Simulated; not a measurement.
# CaO (Fm-3m): Br_O, q = −1, part 2 of 2

Aim: the structure, spin and electronic states of Br_O in CaO (Fm-3m) with charge −1. The model is a cell of 54 host atoms with 1 O taken out and 1 Br put in.

Plane-wave PAW DFT, r2SCAN; relaxation and single points of a defect supercell at fixed charge in a uniform background.

So far: Starting point; Geometry, r2SCAN.

## (2) Geometry, r2SCAN (continued)

Level of this step: plane-wave PAW DFT, r2SCAN; relaxation of all atoms of a defect supercell at fixed charge in a uniform background; PAW set soft_1.

The steps of the relaxation:

```tsv
step	energy less that of the first step (eV)	largest force component (eV/Å)
1	0.0000	4.8147
2	-2.8711	1.2301
3	-3.2553	0.1443
4	-3.2652	0.0651
5	-3.2686	0.0119
```

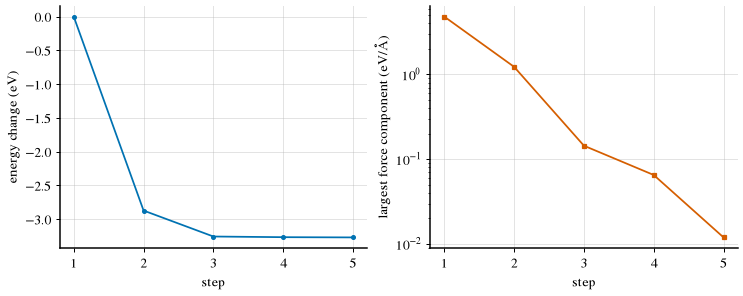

Energy and largest force along the relaxation.

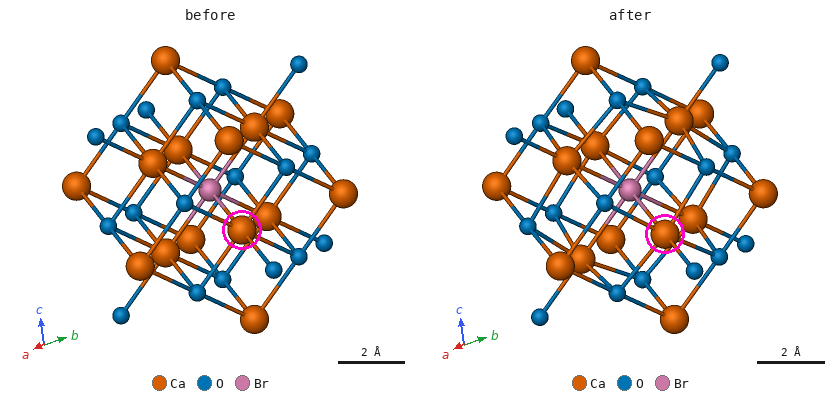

Before and after: the atoms that start within 5 Å of the centre. Ca51, which moves most, is ringed if it is among them.

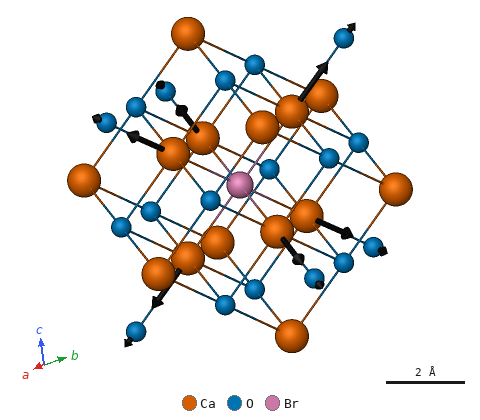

Displacements in the relaxation from the typed sites near the centre, exaggerated, the mean shift taken out; the longest in the cell stands for 0.24 Å.

The atoms that moved most (Å, from the sites as typed, ahead of the random displacement, the mean shift of all atoms taken out):

```tsv
atom	dx	dy	dz	length
Ca51	-0.004	-0.004	0.242	0.242
Ca45	-0.242	0.005	0.004	0.242
Ca29	0.004	0.004	-0.242	0.242
Ca33	0.005	-0.241	0.004	0.242
Ca47	-0.005	0.241	-0.003	0.242
Ca35	0.241	-0.005	-0.003	0.241
O38	-0.056	0.001	0.000	0.056
O42	-0.002	0.055	-0.001	0.055
```

The largest force component ends at 0.0119 eV/Å, within the tolerance of 0.02 eV/Å. The energy fell by 3.27 eV, counted from the randomly displaced start.

Neighbours of Br28 at the end:

```tsv
atom	distance (Å)
Ca45	2.639
Ca47	2.639
Ca33	2.639
Ca29	2.639
Ca35	2.639
Ca51	2.640
O10	3.399
O22	3.399
O46	3.399
O26	3.399
O30	3.399
O34	3.400
O32	3.401
O44	3.402
O24	3.402
O12	3.402
```

## (3) Single point on the relaxed structure

The relaxed structure is kept and the sampling changed to a 2×2×2 shifted mesh. This run also reports how far each state near the gap is spread, and the spin density at the nuclei.

The sampling is now a 2×2×2 shifted mesh.

qm1_M2.point/input.yaml

```yaml
crystal:
  checkpoint: "../qm1_M2.relax.run"
  host: checkpoint
total_charge: -1
basis:
  ecutwfc: 500
  xc_grid: 2
hamiltonian:
  xc: r2scan
  pseudopotentials: { kind: paw, paw: { folder: soft_1 } }
kpoints:
  mp_grid: { grid: [2, 2, 2], shift: [0.5, 0.5, 0.5] }
magnetization:
  spin_polarized: true
  initial_magnetization: 2
  spin_locking: { lock_magnetization: hard }
scf:
  occupations: { method: fermi_dirac, width: 0.01 }
  max_iter: 80
output:
  forces: true
  eigenvalues: true
  charged_corrections:
    epsilon: 3.85
    static_epsilon: 16.67
    defect_position: [0.5, 0.5, 0.5]
  eigenstates: { localisation: true }
  populations: true
  efg: {}
  band_densities: [{ bands: [v1, v1] }, { bands: [c1, c1] }]
  write_density: true
  write_potential: true
  volumetric_format: npy
  elf: true
checkpoint:
  read: "../qm1_M2.relax.run"
  write: "../qm1_M2.point.run"
  compress: false
  write_wavefunctions: false
  write_every: 100000
```

Command:

```sh
$ dft run input.yaml --threads 4 --pin off --max-ram 7536MiB --backend cpu --events-out ev --progress --plain --runs-dir out
```

Numbers of over 12 decimals in the logs are rounded to 6 here.

The program printed:

```text
[...]
crystal.checkpoint: the structure is that of <dir>, a `relax` run, at its step 5: its result, under r2scan at a charge of -1 e; 54 atoms read, 0 with a starting moment; crystal.structure_sha256 for this input is
[...]
Crystal: 54 atoms, lattice volume = 744.345 Å³
Basis set: ecut = 500 eV, 18883 PW (Γ), exchange–correlation on 150×150×150 points (8 copies of the dense FFT grid, shifted against one another)
Bands: 272, of which v1, the nominal top of the filled ones, is band 217 counted from 1 (216 counted from 0)
Symmetry: 1 space group operations
[...]
k-points: 4 of 8 (time reversal used)
[...]
Stability of the state it starts from, as read at its close in the collinear treatment: not read, because the mixer in use, unlike msr1, does not test its closes by its own steps (another_mixer); its run was given moments
Starting moments: Σ|m| = 2 μB on 54 of 54 sites; this step starts from the density that it was given
[...]
SCF iter  10: F=-66848.527181 eV  HF=-66848.527181 eV  |F-HF|=3.30e-9  |Δ(HF+E_count)|=   1.08e-8  Δρ=6.09e-7 (↑5.94e-7 ↓6.09e-7)  dr2=4.11e-9  dr2_τ=2.09e-10  dr2_m=4.47e-11  M=2.000 μB ∫|m|=2.215 μB  ethr=4.17e-12  ⟨swp⟩=6.0  Hψ=10687  notcnv=0
SCF 1 converged in 10 iterations: F = -66848.527181 eV  dr2 = 4.11e-9
[...]
this state was not tested for a lower state beside it, because the mixer in use, unlike msr1, does not test its closes by its own steps (another_mixer; see scf.mixing.algorithm and scf.lower_state_search)
SCF converged after 10 iterations
Magnetization: 2.0000 μB (218.0000 up, 216.0000 down)
Absolute magnetization: 2.2171 μB (∫|ρ↑−ρ↓|, with the PAW one-centre terms)
[...]
Per-site moments (μB) at R_I (Å): [(0.020439, 0.966111), (-0.00188087, 0.989333), (0.028119, 0.982116), [... 51 left out ...]
Free energy (F): -66848.527181 eV
[...]
Internal energy: -66848.522542 eV  (E = F + TS)
E sigma→0 (E₀):  -66848.524862 eV
Entropy (-TS):   -0.004639 eV (-0.086 meV/atom)
Fermi energy:    12.333769 (↑ 12.622770, ↓ 9.788962) eV
[...]
--- Forces (eV/Å), atoms counted from 1 ---
  atom   1  Ca    -0.00010138    -0.00130938    -0.00243421
  atom   2  O      0.00209479    -0.00014529     0.00668750
  [... 19 atoms left out ...]
  atom  22  O     -0.02554521     0.07968268    -0.03183921
  [... 3 atoms left out ...]
  atom  26  O     -0.02875709    -0.02966349     0.08421887
  [... 1 atom left out ...]
  atom  28  Br     0.00217760     0.00005034     0.00182049
  atom  29  Ca    -0.02898887    -0.02647775     0.05435899
  [... 3 atoms left out ...]
  atom  33  Ca    -0.04174722     0.04749811    -0.02827778
  [... 1 atom left out ...]
  atom  35  Ca    -0.04401710     0.04236827     0.02531573
  [... 9 atoms left out ...]
  atom  45  Ca     0.04493899    -0.04104377    -0.02818867
  atom  46  O     -0.07908779     0.02787216     0.03461519
  atom  47  Ca     0.04038262    -0.04608656     0.02470375
  [... 3 atoms left out ...]
  atom  51  Ca     0.02961975     0.02873244    -0.05606028
  [... 3 atoms left out ...]
  max |Σ_I F_I| component: 2.48e-2 eV/Å
--- PAW observables at the nuclei: V_zz in 10²¹ V/m², potentials from the cell's mean, atoms counted from 1 ---
  [... 42 lines on atoms farther from the defect left out ...]
  atom  22  O  V_zz =    +0.443891   η = 0.1503   by run symmetry: allowed
            electrostatic potential = -625.064703 V   contact ρ = 2155.193393 e/Å³   contact ρ_s (e/Å³): all electrons -0.016319, valence -0.024220
  [... 6 lines on atoms farther from the defect left out ...]
  atom  26  O  V_zz =    +0.443473   η = 0.1258   by run symmetry: allowed
[...]
atom  28  Br V_zz =    -0.313556   η = 0.1631   by run symmetry: allowed
[...]
atom  29  Ca V_zz =    -1.191557   η = 0.0633   by run symmetry: allowed
[...]
atom  33  Ca V_zz =    -1.167771   η = 0.0711   by run symmetry: allowed
[...]
atom  35  Ca V_zz =    -1.159232   η = 0.0690   by run symmetry: allowed
[...]
atom  45  Ca V_zz =    -1.169476   η = 0.0682   by run symmetry: allowed
[...]
atom  46  O  V_zz =    +0.441291   η = 0.1461   by run symmetry: allowed
[...]
atom  47  Ca V_zz =    -1.166256   η = 0.0693   by run symmetry: allowed
[...]
atom  51  Ca V_zz =    -1.187630   η = 0.0639   by run symmetry: allowed
[...]
--- Charged-cell corrections in eV (Makov–Payne, q = -1.000 e, ε = 3.850 of the electrons, 16.670 with the ions) ---
[...]
E_corr1          = +0.595995  (monopole, q²α_M/2εL)
  F Makov-Payne    = n/a  (the rows are of the electrons' constant alone; dft place-levels tells what screens the charge)
[...]
--- Band table (eV; the first three rows and the last of 8) ---
[...]
[... further k-points left out ...]
--- Löwdin populations: 54 sites ---
  site symbol       q [e]    m [muB]
     0     Ca      8.3234     0.0014
     1      O      7.3648    -0.0036
  [... 19 atoms left out ...]
    21      O      7.3650    -0.0034
  [... 3 atoms left out ...]
    25      O      7.3649    -0.0034
  [... 1 atom left out ...]
    27     Br      7.5923    -0.0033
    28     Ca      8.3341     0.0021
  [... 3 atoms left out ...]
    32     Ca      8.3342     0.0021
  [... 1 atom left out ...]
    34     Ca      8.3342     0.0021
  [... 9 atoms left out ...]
    44     Ca      8.3342     0.0021
    45      O      7.3650    -0.0034
    46     Ca      8.3342     0.0021
  [... 3 atoms left out ...]
    50     Ca      8.3341     0.0021
  [... 3 atoms left out ...]
  spilling = 0.022644 (of n_electrons = 434.000000)
--- Band densities, each state counted as filled ---
  window                                       electrons  max residual (eV)  cut levels
  bands: [v1, v1]                    1.000000 + 1.000000             2.2e-4           2
  bands: [c1, c1]                    1.000000 + 1.000000             1.6e-4           2
```

Elapsed: 4.8 min, on 4 threads of Arm Neoverse V1, shared host; peak memory 5.3 GiB; 17 min of CPU time.

Reading the cycles: dr2 is the Hartree energy of the density residual (eV), the measure of convergence; HF is the Harris–Foulkes estimate of the energy, which meets the free energy F at convergence.

Under r2SCAN at a 2×2×2 shifted mesh the largest force component on this structure is 0.08 eV/Å.

From eigenstates.tsv, first k-point; energies on the run's zero. The participation number counts the atoms that a state is spread over, of 54; bands count from 0.

```tsv
spin	band	energy (eV)	occupation	participation	largest share on	share
down	210	7.260	1.00	20.2	O20	0.07
down	211	7.280	1.00	18.8	O2	0.10
down	212	7.281	1.00	18.7	O2	0.10
down	213	7.398	1.00	23.9	O54	0.07
down	214	7.537	1.00	25.0	O54	0.06
down	215	7.537	1.00	25.0	O2	0.06
down	216	12.253	0.00	45.6	Ca33	0.03
down	217	12.253	0.00	45.6	Ca29	0.03
down	218	12.349	0.00	43.7	Br28	0.04
down	219	12.705	0.00	44.6	Ca33	0.03
down	220	12.706	0.00	44.6	Ca29	0.03
up	215	7.540	1.00	25.0	O2	0.06
up	216	12.150	1.00	45.4	Ca29	0.03
up	217	12.151	1.00	45.4	Ca33	0.03
up	218	12.257	1.00	43.1	Br28	0.04
up	219	12.605	0.85	44.5	Ca33	0.03
up	220	12.606	0.84	44.5	Ca29	0.04
up	221	12.847	0.00	43.9	Ca25	0.03
up	222	13.265	0.00	46.8	Ca15	0.03
up	223	13.265	0.00	46.8	Ca39	0.03
up	224	13.308	0.00	48.2	Ca11	0.03
up	225	13.484	0.00	53.2	Br28	0.02
```

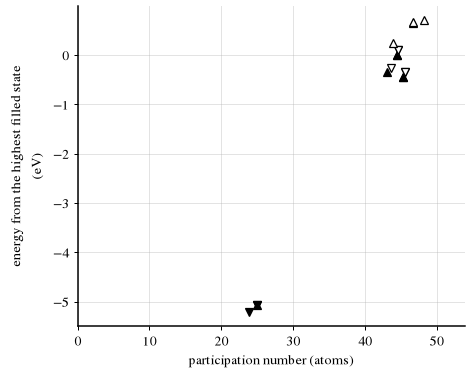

States next to the filling edge at the first k-point: energy against spread. Filled marks are occupied, open marks empty; triangles up and down are the spins.

Löwdin populations of the atoms near the centre, and their excess over far atoms of the same element, which can also hold differences between inequivalent host sites (the log counts sites from 0):

```tsv
atom	distance from the centre (Å)	electrons	excess
Br28	0.00	7.592	-
Ca45	2.64	8.334	0.001
Ca47	2.64	8.334	0.001
Ca51	2.64	8.334	0.001
Ca33	2.64	8.334	0.001
Ca29	2.64	8.334	0.001
Ca35	2.64	8.334	0.001
O22	3.40	7.365	-0.004
```

The atoms' spheres hold 0.70 of the 2 μB, none over 0.04 μB.

Isotropic hyperfine couplings from the contact spin densities (Fermi contact term with core polarisation, no dipolar part), the largest:

```tsv
atom	isotope	distance from the centre (Å)	contact spin density (e/Å³)	A (MHz)
Br28	79Br	0.00	-0.393	-32.7
Ca33	43Ca	2.64	-0.0842	1.9
Ca35	43Ca	2.64	-0.0842	1.9
Ca45	43Ca	2.64	-0.0842	1.9
Ca47	43Ca	2.64	-0.0841	1.9
Ca29	43Ca	2.64	-0.0841	1.9
Ca51	43Ca	2.64	-0.0840	1.9
Ca3	43Ca	5.36	-0.0659	1.5
Ca5	43Ca	5.36	-0.0659	1.5
Ca7	43Ca	5.36	-0.0658	1.5
```

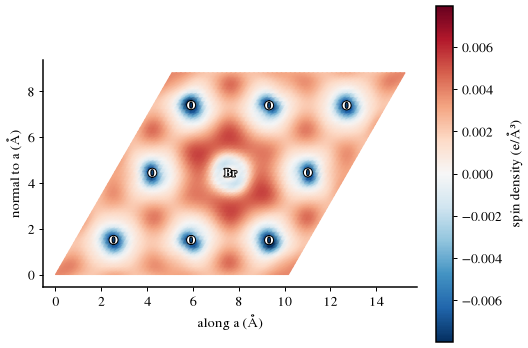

Spin density in the ac plane at fractional y = 0.500, through the centre, with atoms of O and Br within 0.45 Å of it.

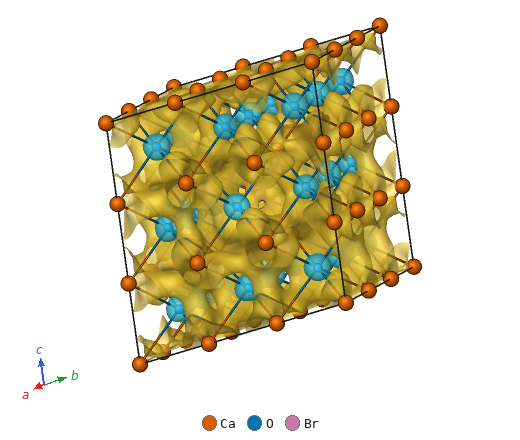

Surfaces of spin density = ±0.0039 e/Å³, which hold about 50 % of the integral of its size. The two colours are the two signs. Bonds to atoms that aren't drawn are left out.

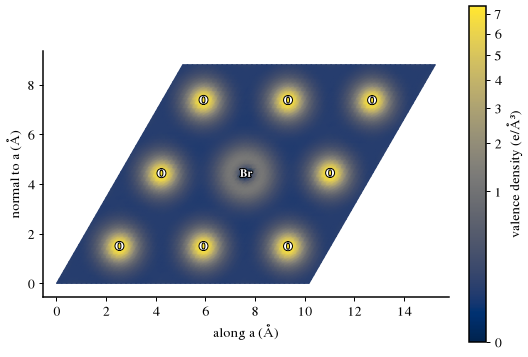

Valence density in the ac plane at fractional y = 0.500, through the centre, with atoms of O and Br within 0.45 Å of it. It is the smooth field of the valence electrons, not physical close to the nuclei. The colour scale is stretched toward low values.

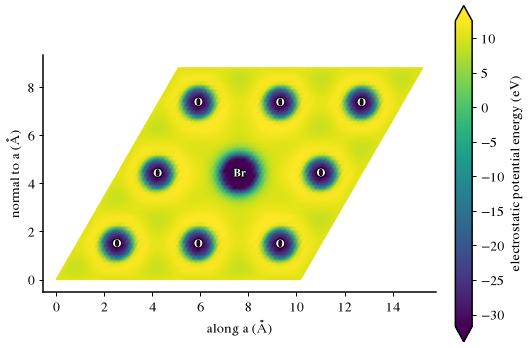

Electrostatic potential energy in the ac plane at fractional y = 0.500, through the centre, with atoms of O and Br within 0.45 Å of it. With pseudopotentials it is smooth inside the atoms' cores, unlike the true potential.

From the caveats of place-levels on the r2SCAN run of this state at a 2×2×2 shifted mesh, each cut to its opening words:

- charge −1 (2 μB): it parts from the run at its places by a charge that spreads by about 3.4 Å along one vector (1.4 Å or more is wide), by its potential at epsilon 3.85, taken [...]
- charge −1 (2 μB): its alignment with the host at atomic sites is doubtful: the cell is too small to show whether the defect's potential has decayed: take a larger one
- charge −1 (2 μB): its moments are held at its close (magnetization.spin_locking), by a field of 0.289 eV a Bohr magneton, and its energy and levels are of the state that this [...]
- charge −1 (2 μB): flagged: stability check not made

## (4) Results

```yaml
charge: −1
total_moment: 2.00 μB, locked in the input
energy_over_the_lowest_state_of_this_charge_uncorrected: 0.34 eV
energy_gained_in_the_first_finished_relaxation_of_this_state_as_set_up: 3.27 eV, from the randomly displaced start
largest_displacement_from_the_ideal_sites: 0.24 Å
neighbours_of_br28: Ca 2.64, Ca 2.64, Ca 2.64, Ca 2.64, Ca 2.64, Ca 2.64 Å
move_of_br28_off_its_site: 0.00 Å
states_at_the_filling_edge: filled in part
```

What this shows: At charge −1 the cell relaxes by 3.27 eV from its start (a figure that depends in part on that start) in its first finished relaxation; after the last one (r2SCAN) atoms stand up to 0.24 Å from the ideal sites. place-levels (r2SCAN) holds charge −1 at 0 μB (lowest) and 2 μB (0.34 eV over the lowest), and puts (0/−1) at 4.25 eV (with band filling) above the valence top, with a gap of 4.20 eV. Another run of this charge, with another spin or start, lies 0.34 eV lower under r2SCAN at a 2×2×2 shifted mesh, so this is not the ground state. The energy fell by 3.269 eV from the randomly displaced start; against the sites as typed, Ca51 ends farthest off, by 0.24 Å, once the mean shift is taken out. Under r2SCAN at a 2×2×2 shifted mesh, some levels at the filling edge are filled in part, under a smearing of 0.01 eV. Under r2SCAN the spin or a carrier reads as spread out; as far as it is, those hyperfine couplings shrink as the cell grows and aren't those of a centre alone. Keep in mind: r2SCAN makes the gap too small and tends to spread out bound carriers.

[Logs are printed without paths, hosts, clocks, repeated set-up lines and the standing remarks that a program may print on its own settings, such as how far it seeks lower states.]

[Hosts, paths, dates, database ids (printed as entryN), source tags and the programs' standing remarks are cut or masked in the printed files.]

[A defect's name tells the site on which it was built; relaxed atoms can leave that site.]

[For some hosts the program warned that the k-mesh of the response run may be too coarse for force constants and the static dielectric constant; such warnings are not shown here.]
